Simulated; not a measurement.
# AlN: phonons at three volumes

AlN in the hexagonal space group P6₃/mmc, a = 3.276 Å and c = 4.101 Å. Phonons computed with LDA in the unnamed code at this volume V and at 0.97 and 1.03 V.

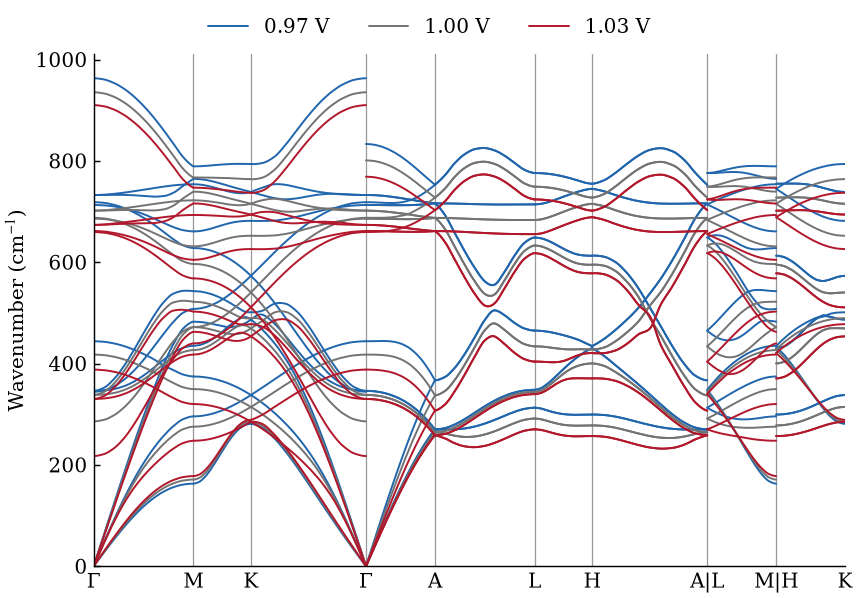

From 97 to 103 % of the volume the highest frequency goes from 963 cm⁻¹ to 910 cm⁻¹. Not every branch softens on expansion: branch 1 between K and M, about 20 % of the way from K hardens.

This is not the usual form of AlN, which has the space group P6₃mc.

Wall times in the study that this comes from, which may hold more runs than are used here (unnamed code, LDA, AlN, 4 atoms, cutoff 420 eV), all on 4 threads of Arm Neoverse V1, shared host:

| run | k-mesh | q-mesh | runs | wall time |
| --- | --- | --- | --- | --- |
| SCF | 6×6×4 | – | 1 | 1.3 s |
| cell relaxation | 9×9×6 | – | 2 | 2.3 to 2.4 s each |
| cell relaxation | 9×9×8 | – | 3 | 1.1 to 3 s each |
| DFPT phonons and Raman tensors | 9×9×8 | – | 1 | 90 s |
| DFPT phonons | 9×9×8 | 3×3×4 | 3 | 76 s to 1.7 min each |
